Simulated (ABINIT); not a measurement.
# Rpa calculation of TiO$_{2}$ (part 1 of 3)

TiO$_{2}$ (R-3m, 3 atoms in the cell), computed with Kohn-Sham DFT of a periodic cell, PW91, unnamed-code NC PBE, RPA, no spin polarisation (ABINIT 10.8.3).

The structure derives from a Materials Project entry.

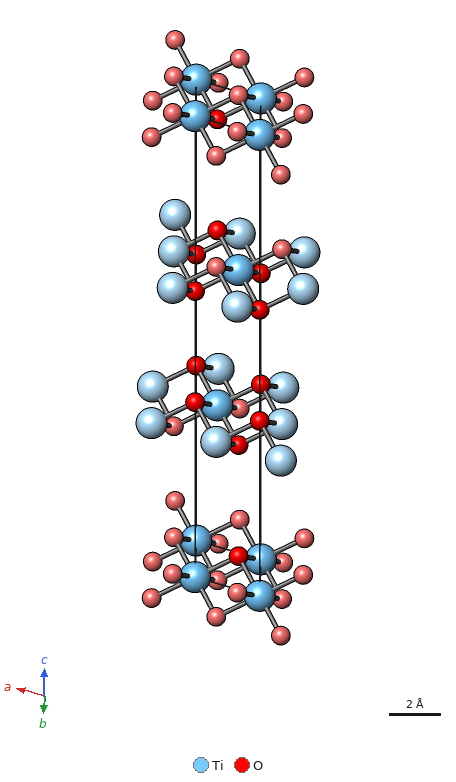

*The structure as given in the input (ball-and-stick view of the cell 3 times as large as that of the calculation, set on its symmetry axes, seen at an oblique angle; neighbours outside the cell are drawn fainter). An atom can appear more than once, as a periodic image.*

Near neighbours in the periodic cell (some may lie outside the picture): Ti has 6 O at 1.98 Å; O has 3 Ti at 1.98 Å.

## The input
```
ndtset 5

pp_dirpath "./"
pseudos "Ti.upf, O.upf"

structure "poscar:POSCAR"
natom 3

ecut 40.0

kptopt 1
ngkpt 3 3 3
nshiftk 1
shiftk 0.0 0.0 0.0
istwfk *1

ixc -109134

occopt 1

nstep 80
diemac 6.0

iomode 3
prteig 0
prtebands 0

nband1 12
tolvrs1 1.0e-12
prtden1 1
prtwf1 0

iscf2 -2
getden2 1
nband2 176
nbdbuf2 16
tolwfr2 1.0e-12
nstep2 120
prtden2 0

optdriver3 3
getwfk3 2
nband3 74
ecuteps3 4.8
ecutwfn3 24.0
inclvkb3 2
gwcalctyp3 1
gwrpacorr3 1
nfreqim3 10

optdriver4 3
getwfk4 2
nband4 114
ecuteps4 6.4
ecutwfn4 24.0
inclvkb4 2
gwcalctyp4 1
gwrpacorr4 1
nfreqim4 10

optdriver5 3
getwfk5 2
nband5 160
ecuteps5 8.0
ecutwfn5 24.0
inclvkb5 2
gwcalctyp5 1
gwrpacorr5 1
nfreqim5 10
```

## File POSCAR
```
TiO2
1.0
    1.4973312015      0.8644845722      6.9815443949
   -1.4973312015      0.8644845722      6.9815443949
    0.0000000000     -1.7289691445      6.9815443949
Ti O
1 2
Direct
    0.0000000000      0.0000000000      0.0000000000  Ti
    0.3795330000      0.3795330000      0.3795330000  O
    0.6204670000      0.6204670000      0.6204670000  O
```

Command:
```bash
abinit run.abi > log 2>&1
```

## Output
```
.Version 10.8.3 of ABINIT
 DATASET    1 : space group R-3 m (#166); Bravais hR (rhombohedral)
================================================================================
 Values of the parameters that define the memory need for DATASET  1.
     intxc =       0    ionmov =       0      iscf =       7    lmnmax =       6
     lnmax =       6     mgfft =      80  mpssoang =       3    mqgrid =    3001
     natom =       3  nloc_mem =       1    nspden =       1   nspinor =       1
    nsppol =       1      nsym =      12    n1xccc =    2501    ntypat =       2
    occopt =       1   xclevel =       2
       mpw =        4427          nfft =      512000          nkpt =           6
================================================================================
================================================================================

 DATASET    2 : space group R-3 m (#166); Bravais hR (rhombohedral)
================================================================================
 Values of the parameters that define the memory need for DATASET  2.
     intxc =       0    ionmov =       0      iscf =      -2    lmnmax =       6
     lnmax =       6     mgfft =      80  mpssoang =       3    mqgrid =    3001
     natom =       3  nloc_mem =       1    nspden =       1   nspinor =       1
    nsppol =       1      nsym =      12    n1xccc =    2501    ntypat =       2
    occopt =       1   xclevel =       2
       mpw =        4427          nfft =      512000          nkpt =           6
================================================================================
================================================================================

 DATASET    3 : space group R-3 m (#166); Bravais hR (rhombohedral)
================================================================================
 Values of the parameters that define the memory need for DATASET  3.
     intxc =       0    ionmov =       0      iscf =       7    lmnmax =       6
     lnmax =       6     mgfft =      60  mpssoang =       3    mqgrid =    3001
     natom =       3  nloc_mem =       1    nspden =       1   nspinor =       1
    nsppol =       1      nsym =      12    n1xccc =    2501    ntypat =       2
    occopt =       1   xclevel =       2
       mpw =        2069          nfft =      216000          nkpt =           6
================================================================================
================================================================================

 DATASET    4 : space group R-3 m (#166); Bravais hR (rhombohedral)
================================================================================
 Values of the parameters that define the memory need for DATASET  4.
     intxc =       0    ionmov =       0      iscf =       7    lmnmax =       6
     lnmax =       6     mgfft =      60  mpssoang =       3    mqgrid =    3001
     natom =       3  nloc_mem =       1    nspden =       1   nspinor =       1
    nsppol =       1      nsym =      12    n1xccc =    2501    ntypat =       2
    occopt =       1   xclevel =       2
       mpw =        2069          nfft =      216000          nkpt =           6
================================================================================
================================================================================

 DATASET    5 : space group R-3 m (#166); Bravais hR (rhombohedral)
================================================================================
 Values of the parameters that define the memory need for DATASET  5.
     intxc =       0    ionmov =       0      iscf =       7    lmnmax =       6
     lnmax =       6     mgfft =      60  mpssoang =       3    mqgrid =    3001
     natom =       3  nloc_mem =       1    nspden =       1   nspinor =       1
    nsppol =       1      nsym =      12    n1xccc =    2501    ntypat =       2
    occopt =       1   xclevel =       2
       mpw =        2069          nfft =      216000          nkpt =           6
================================================================================
================================================================================

--------------------------------------------------------------------------------
------------- Echo of variables that govern the present computation ------------
--------------------------------------------------------------------------------
 -outvars: echo values of preprocessed input variables --------
            acell      1.0000000000E+00  1.0000000000E+00  1.0000000000E+00 Bohr
              amu      4.78800000E+01  1.59994000E+01
           diemac      6.00000000E+00
             ecut1     4.00000000E+01 Hartree
             ecut2     4.00000000E+01 Hartree
             ecut3     2.40000000E+01 Hartree
             ecut4     2.40000000E+01 Hartree
             ecut5     2.40000000E+01 Hartree
          ecuteps1     0.00000000E+00 Hartree
          ecuteps2     0.00000000E+00 Hartree
          ecuteps3     4.80000000E+00 Hartree
          ecuteps4     6.40000000E+00 Hartree
          ecuteps5     8.00000000E+00 Hartree
          ecutwfn1     0.00000000E+00 Hartree
          ecutwfn2     0.00000000E+00 Hartree
          ecutwfn3     2.40000000E+01 Hartree
          ecutwfn4     2.40000000E+01 Hartree
          ecutwfn5     2.40000000E+01 Hartree
           getden1          0
           getden2          1
           getden3          0
           getden4          0
           getden5          0
           getwfk1          0
           getwfk2          0
           getwfk3          2
           getwfk4          2
           getwfk5          2
        gwcalctyp1          0
        gwcalctyp2          0
        gwcalctyp3          1
        gwcalctyp4          1
        gwcalctyp5          1
        gwrpacorr1          0
        gwrpacorr2          0
        gwrpacorr3          1
        gwrpacorr4          1
        gwrpacorr5          1
             iscf1          7
             iscf2         -2
             iscf3          7
             iscf4          7
             iscf5          7
              ixc     -109134
           jdtset        1    2    3    4    5
         kptrlatt        3    0    0      0    3    0      0    0    3
          kptrlen      1.69772753E+01
            natom           3
            nband1         12
            nband2        176
            nband3         74
            nband4        114
            nband5        160
           nbdbuf1          0
           nbdbuf2         16
           nbdbuf3          0
           nbdbuf4          0
           nbdbuf5          0
           ndtset           5
          nfreqim1         -1
          nfreqim2         -1
          nfreqim3         10
          nfreqim4         10
          nfreqim5         10
            ngfft1         80      80      80
            ngfft2         80      80      80
            ngfft3         60      60      60
            ngfft4         60      60      60
            ngfft5         60      60      60
             nkpt           6
           npweps1          0
           npweps2          0
           npweps3        181
           npweps4        285
           npweps5        407
            nstep1         80
            nstep2        120
            nstep3         80
            nstep4         80
            nstep5         80
             nsym          12
           ntypat           2
        optdriver1          0
        optdriver2          0
        optdriver3          3
        optdriver4          3
        optdriver5          3
           prtden1          1
           prtden2          0
           prtden3          1
           prtden4          1
           prtden5          1
        prtebands           0
           prteig           0
            prtwf1          0
            prtwf2          1
            prtwf3          1
            prtwf4          1
            prtwf5          1
            rprim      2.8295458906E+00  1.6336390815E+00  1.3193206842E+01
                      -2.8295458906E+00  1.6336390815E+00  1.3193206842E+01
                       0.0000000000E+00 -3.2672781633E+00  1.3193206842E+01
          spgroup         166
           tolvrs1     1.00000000E-12
           tolvrs2     0.00000000E+00
           tolvrs3     0.00000000E+00
           tolvrs4     0.00000000E+00
           tolvrs5     0.00000000E+00
           tolwfr1     0.00000000E+00
           tolwfr2     1.00000000E-12
           tolwfr3     0.00000000E+00
           tolwfr4     0.00000000E+00
           tolwfr5     0.00000000E+00
            typat      1  2  2
           xangst      0.0000000000E+00  0.0000000000E+00  0.0000000000E+00
                      -2.7103173838E-18 -3.7953397269E-11  7.9491794665E+00
                      -4.6025895505E-17 -6.2047244617E-11  1.2995453718E+01
            xcart      0.0000000000E+00  0.0000000000E+00  0.0000000000E+00
                      -5.1217575696E-18 -7.1721526386E-11  1.5021772117E+01
                      -8.6976337204E-17 -1.1725229919E-10  2.4557848409E+01
             xred      0.0000000000E+00  0.0000000000E+00  0.0000000000E+00
                       3.7953300000E-01  3.7953300000E-01  3.7953300000E-01
                       6.2046700000E-01  6.2046700000E-01  6.2046700000E-01
            znucl       22.00000    8.00000

================================================================================

 chkinp: Checking input parameters for consistency, jdtset=   1.

 chkinp: Checking input parameters for consistency, jdtset=   2.

 chkinp: Checking input parameters for consistency, jdtset=   3.

 chkinp: Checking input parameters for consistency, jdtset=   4.

 chkinp: Checking input parameters for consistency, jdtset=   5.

================================================================================
== DATASET  1 ==================================================================

--- !DatasetInfo
iteration_state: {dtset: 1, }
dimensions: {natom: 3, nkpt: 6, mband: 12, nsppol: 1, nspinor: 1, nspden: 1, mpw: 4427, }
cutoff_energies: {ecut:  40.0, pawecutdg:  -1.0, }
electrons: {nelect:   2.40000000E+01, charge:   0.00000000E+00, occopt:   1.00000000E+00, tsmear:   1.00000000E-02, }
meta: {optdriver: 0, ionmov: 0, optcell: 0, iscf: 7, paral_kgb: 0, }
...

 Real(R)+Recip(G) space primitive vectors, cartesian coordinates (Bohr,Bohr^-1):
 R(1)=  2.8295459  1.6336391 13.1932068  G(1)=  0.1767068  0.1020217  0.0252655
 R(2)= -2.8295459  1.6336391 13.1932068  G(2)= -0.1767068  0.1020217  0.0252655
 R(3)=  0.0000000 -3.2672782 13.1932068  G(3)=  0.0000000 -0.2040434  0.0252655
 Unit cell volume ucvol=  3.6591017E+02 bohr^3
 Angles (23,13,12)=  2.40315567E+01  2.40315567E+01  2.40315567E+01 degrees

 getcut: wavevector=  0.0000  0.0000  0.0000  ngfft=  80  80  80
         ecut(hartree)=     40.000   => boxcut(ratio)=   2.06853

--- Pseudopotential description ------------------------------------------------
- pspini: atom type   1  psp file is ./Ti.upf
  22.00000  12.00000  171031                  znucl, zion, pspdat
12 -101130 2 -1 1586                          pspcod,pspxc,lmax,lloc,mmax
     nproj     2     2     2

- pspini: atom type   2  psp file is ./O.upf
   8.00000   6.00000  171031                  znucl, zion, pspdat
12 -101130 2 -1 936                           pspcod,pspxc,lmax,lloc,mmax
     nproj     2     2     1

   6.14933587E+02                                ecore*ucvol(ha*bohr**3)
--------------------------------------------------------------------------------

================================================================================

--- !BeginCycle
iteration_state: {dtset: 1, }
solver: {iscf: 7, nstep: 80, nline: 4, wfoptalg: 0, }
tolerances: {tolvrs: 1.00E-12, }
...

     iter   Etot(hartree)      deltaE(h)  residm     vres2
 ETOT  1  -93.341568104049    -9.334E+01 2.567E-01 7.835E+03
 ETOT  2  -88.026468128994     5.315E+00 1.222E-01 1.735E+05
 ETOT  3  -93.726669556167    -5.700E+00 7.985E-02 5.354E+02
 ETOT  4  -93.766638813723    -3.997E-02 1.907E-02 8.162E+02
 ETOT  5  -93.774562259825    -7.923E-03 3.630E-02 1.163E+03
 ETOT  6  -93.805681369705    -3.112E-02 1.008E-02 1.271E+03
 ETOT  7  -93.819094974797    -1.341E-02 3.209E-03 7.426E+02
 ETOT  8  -93.828747134246    -9.652E-03 3.559E-04 2.797E+02
 ETOT  9  -93.828421375356     3.258E-04 9.707E-05 2.850E+02
 ETOT 10  -93.828545763954    -1.244E-04 1.587E-05 2.082E+02
 ETOT 11  -93.828714026300    -1.683E-04 4.011E-06 1.562E+02
 ETOT 12  -93.828351559954     3.625E-04 1.438E-06 9.556E+01
 ETOT 13  -93.828875901148    -5.243E-04 1.430E-05 8.241E+00
 ETOT 14  -93.828996281976    -1.204E-04 7.667E-07 2.045E+00
 ETOT 15  -93.829024742445    -2.846E-05 6.343E-07 5.094E-01
 ETOT 16  -93.829024271027     4.714E-07 1.237E-07 2.358E-01
 ETOT 17  -93.829026396705    -2.126E-06 8.326E-09 6.004E-02
 ETOT 18  -93.829027165672    -7.690E-07 7.316E-09 8.474E-03
 ETOT 19  -93.829027181778    -1.611E-08 8.770E-10 2.259E-03
 ETOT 20  -93.829027184052    -2.274E-09 2.859E-10 4.857E-05
 ETOT 21  -93.829027184387    -3.345E-10 5.755E-11 1.139E-04
 ETOT 22  -93.829027184435    -4.846E-11 1.269E-11 1.013E-05
 ETOT 23  -93.829027184463    -2.821E-11 1.171E-11 2.677E-06
 ETOT 24  -93.829027184487    -2.423E-11 2.669E-13 5.009E-07
 ETOT 25  -93.829027184486     1.407E-12 8.061E-14 1.187E-07
 ETOT 26  -93.829027184498    -1.181E-11 1.664E-14 8.167E-08
 ETOT 27  -93.829027184500    -1.734E-12 1.631E-15 4.079E-08
 ETOT 28  -93.829027184496     3.695E-12 2.279E-15 2.281E-09
 ETOT 29  -93.829027184486     9.791E-12 2.185E-16 1.203E-09
 ETOT 30  -93.829027184482     4.192E-12 1.252E-16 1.324E-10
 ETOT 31  -93.829027184489    -7.262E-12 3.282E-17 8.314E-11
 ETOT 32  -93.829027184485     4.405E-12 1.019E-17 6.999E-12
 ETOT 33  -93.829027184493    -7.944E-12 3.866E-18 6.835E-13

 At SCF step   33       vres2   =  6.83E-13 < tolvrs=  1.00E-12 =>converged.

 Cartesian components of stress tensor (hartree/bohr^3)
  sigma(1 1)=  6.54151190E-05  sigma(3 2)=  2.22410437E-14
  sigma(2 2)=  6.54151192E-05  sigma(3 1)=  0.00000000E+00
  sigma(3 3)=  7.65149273E-05  sigma(2 1)=  0.00000000E+00
```

Cost: the ABINIT run behind this (3 atoms in its input) took 17 min of wall time on one thread of Intel Xeon 6975P-C (Granite Rapids). The host was shared, so the time is rough.
